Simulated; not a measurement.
# Lattice vibrations of LaTe along high-symmetry lines

LaTe in the cubic space group Fm3̄m, with a = 6.390 Å. The plot shows phonons computed with PBEsol by linear response on a 4 × 4 × 4 mesh of wavevectors, at the computed lattice constants. Acoustic and optical branches have colours of their own. The density of states beside it is slightly smoothed.

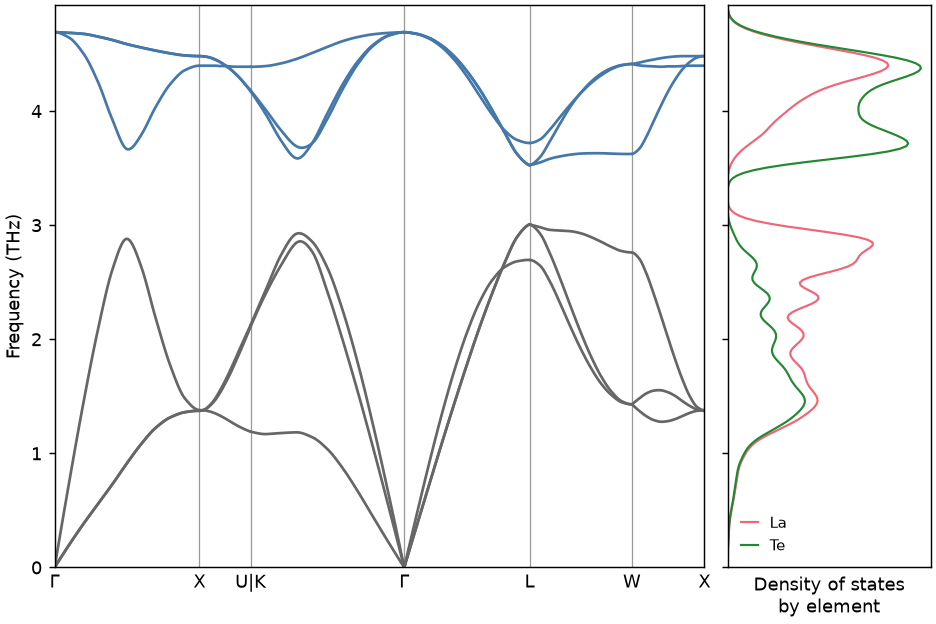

## Exercises

1. How many atoms does the primitive cell hold, judging by the number of branches?
2. What do the slopes of the acoustic branches at Γ tell?
3. What is the highest frequency on the path, in THz and in cm⁻¹?
4. Which of the acoustic branches coincide along a line from Γ?

## Answers

1. Two: there are 6 branches, three for each atom.
2. The slopes of the acoustic branches next to Γ give speeds of sound towards X of 1.3 km/s for the two transverse waves and 4.8 km/s for the longitudinal one.
3. 4.69 THz, which is 156 cm⁻¹.
4. Along Γ–X, for example, the two lowest branches coincide: they are the transverse acoustic pair, which reaches 1.37 THz at X.

Cost of the run (DFPT phonons, PBEsol, LaTe, 2 atoms, k-mesh 12×12×12, cutoff 420 eV, q-mesh 4×4×4): 9.4 min of wall time on 4 threads of Arm Neoverse V1, shared host.
